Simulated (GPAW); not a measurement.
# AlFe: what the settings do to the optical spectrum, part 2 of 2

How far do the settings move the optical read-outs of AlFe?

GPAW 26.7.0; DFT, PBE, plane-wave PAW (GPAW data sets), scalar-relativistic, RPA, optical limit.

So far. Step 2 (Ground state): There are states at the Fermi level within the smearing, so the occupations stay smeared and the carriers get a Drude term. Step 5 (Local-field cutoff, 15 eV): The centre of weight of the strongest loss peak goes from 17.9 to 18.0 eV, at about the same cost with the bands' step included (this step alone took 7.5 s, against 7.8 s).

### Step 6. One more variant (continued)

The Im ε has structure finer than the step of the table below, so its rows give means over 1 eV, whole bins alone (the curve runs from 0.305 to 25.0 eV). Peaks (eV: height): sound run 1.6: 18.9, 4.8: 12.8, 6.1: 12.4; this run 0.7: 40.9, 0.8: 31.1, 0.9: 24.1, 1.0: 27.0, 1.3: 19.8, 1.5: 25.2, 1.7: 26.9.

The runs together. The Im ε by photon energy; means over each step:

```
photon energy (eV)  sound run  this run
                 1       22.6      21.6
                 2       13.4      14.4
                 3       7.36      7.29
                 4       4.66      4.05
                 5       10.5      11.3
                 6       9.99      10.2
                 7       8.35      8.45
                 8       6.05      6.16
                 9       3.70      3.63
                10       2.37      2.26
                11       1.74      1.72
                12       1.19      1.15
                13      0.864     0.827
                14      0.717     0.687
                15      0.611     0.597
                16      0.473     0.450
                17      0.414     0.395
                18      0.403     0.392
                19      0.363     0.354
                20      0.341     0.335
                21      0.322     0.316
                22      0.276     0.265
                23      0.269     0.264
                24      0.249     0.240
```

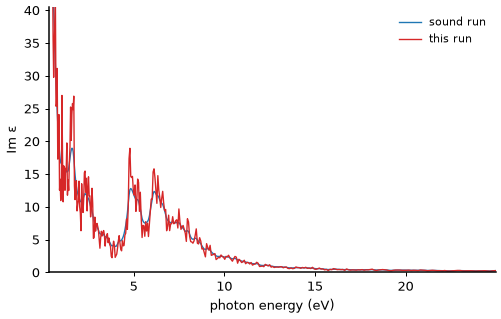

Im ε, plotted against photon energy.

### Step 7. Tetrahedron sum

Tetrahedron integration interpolates energies linearly between mesh points.

The input, df.py:

```python
from gpaw.response.df import DielectricFunction

df = DielectricFunction('full.gpw', frequencies={'type': 'nonlinear', 'domega0': 0.03, 'omega2': 8},
                        ecut=50,
                        eta=0.1,
                        nbands=21,
                        integrationmode='tetrahedron integration',
                        rate=0.1,
                        txt='df.txt')
for direction in ['x']:
    df.get_dielectric_function(xc='RPA', direction=direction, filename=f'df_{direction}.csv')
```

On the command line:

```bash
$ OMP_NUM_THREADS=1 python df.py
```

Numbers of over 12 decimals in the logs are rounded to 6 here.

Output:

```text
Using integrator: TetrahedronIntegrator
NonLinearFrequencyDescriptor(from 0.000 to 42.305 eV, 443 points)
Nonperiodic BCs:  [False False False]
Using integrator: TetrahedronIntegrator
NonLinearFrequencyDescriptor(from 0.000 to 42.305 eV, 443 points)
Nonperiodic BCs:  [False False False]
Using integrator: TetrahedronIntegrator

Calculating chi0 body with:
    Ground state adapter containing:
    Number of spins: 2
    Number of kpoints: 2744
    Number of irreducible kpoints: 120
    Number of completely occupied states: 3
    Number of partially occupied states: 7

[...]
In total 48 allowed symmetries.

120 groups of equivalent kpoints. 95.626822% reduction.

Calculating drude chi0 with:
    Number of frequency points:443
    Plasma frequency decay rate: 0.1 eV

    Ground state adapter containing:
    Number of spins: 2
    Number of kpoints: 2744
    Number of irreducible kpoints: 120
    Number of completely occupied states: 3
    Number of partially occupied states: 7

Symmetries of q_c:
    Direct symmetries (Uq -> q): 48
    Indirect symmetries (TUq -> q): 0
In total 48 allowed symmetries.

120 groups of equivalent kpoints. 95.626822% reduction.

Plasma frequency:
[[4.94+0.j 0.  +0.j 0.  +0.j]
 [0.  +0.j 4.94+0.j 0.  +0.j]
 [0.  +0.j 0.  +0.j 4.94+0.j]]
```

Run time: 13 s. Hardware: 1 thread of Arm Neoverse V2, shared host; peak memory 0.24 GiB.

This step gave:

```
centre of weight of the strongest loss peak in the window : 18.77 eV
```

The tetrahedron sum gives smoother curves; where it departs from the point sum, at least one of the two isn't converged on this mesh.

The Im ε has structure finer than the step of the table below, so its rows give means over 1 eV, whole bins alone (the curve runs from 0.305 to 25.0 eV). Peaks (eV: height): base run 1.6: 18.9, 4.8: 12.8, 6.1: 12.4; tetrahedron sum 5.0: 12.8, 6.3: 11.8.

The runs together. Table of Im ε by photon energy; means over each step:

```
photon energy (eV)  base run  tetrahedron sum
                 1      22.6             70.4
                 2      13.4             15.1
                 3      7.36             7.76
                 4      4.66             4.73
                 5      10.5             10.2
                 6      9.99             9.66
                 7      8.35             8.61
                 8      6.05             6.43
                 9      3.70             3.82
                10      2.37             2.39
                11      1.74             1.85
                12      1.19             1.20
                13     0.864            0.886
                14     0.717            0.732
                15     0.611            0.593
                16     0.473            0.476
                17     0.414            0.434
                18     0.403            0.410
                19     0.363            0.357
                20     0.341            0.342
                21     0.322            0.323
                22     0.276            0.287
                23     0.269            0.262
                24     0.249            0.256
```

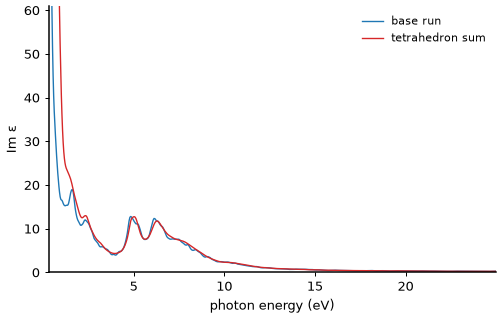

Im ε against photon energy.

The centre of weight of the strongest loss peak goes from 17.9 to 18.8 eV, at about the same cost with the bands' step included (this step alone took 13 s, against 7.8 s).

### Step 8. Cost and result

Missteps, static runs and runs along another axis are left out of this table.

Times include the step that made the bands; memory is that of the last step alone.

Times are for 1 thread of Arm Neoverse V2, shared host. The runs compared:

```
no.                        run  centre of weight of the strongest loss peak in the window (eV)  time  memory (GiB)
  1   dielectric function, RPA                                                           17.87  55 s          0.23
  2  local-field cutoff, 15 eV                                                           17.98  55 s          0.22
  3            tetrahedron sum                                                           18.77  60 s          0.24
```

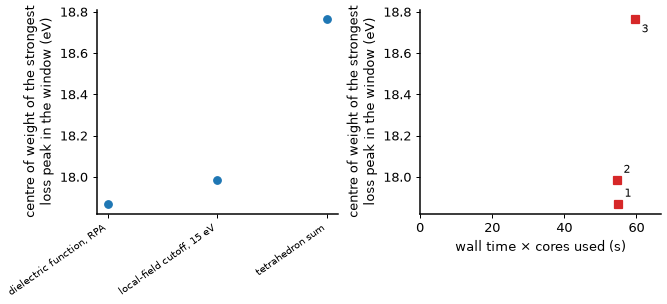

The series as plots; the last panel sets the first result against cost, with the runs numbered as in the table.

### Step 9. What came out

* centre of weight of the strongest loss peak in the window, first axis: 17.9 eV

What this shows: The centre of weight of the loss peak, missteps apart, moves most in “tetrahedron sum” (+5 %). It changes by under 1 % in “local-field cutoff, 15 eV”. The carriers' damping of 0.1 eV is typed, not computed; it shapes the response at the lowest energies. The magnetic state comes from one start and need not be the lowest. In this version of GPAW the matrix elements of the optical limit are incomplete, which can lower ε − 1 by up to a tenth where first-row anions or d states rule, and shift it by more in d metals. GPAW's carrier term has the form −ωp²/(ω + i·rate)², which damps like twice the rate and fails at low energy, so the curves leave the lowest energies out. In the base run the sum runs over mesh points 0.15 Å⁻¹ apart with no interpolation, so peaks are partly noise of the mesh, and the Drude plasma energy, a sum over the Fermi surface, isn't converged.

[Machine, clock and banner lines and Python warnings are left out of the logs.]

[Logs are printed without paths, hosts, clocks, repeated set-up lines and the standing remarks that a program may print on its own settings, such as how far it seeks lower states.]

[Hosts, paths, dates, database ids (printed as entryN), source tags and the programs' standing remarks are cut or masked in the printed files.]
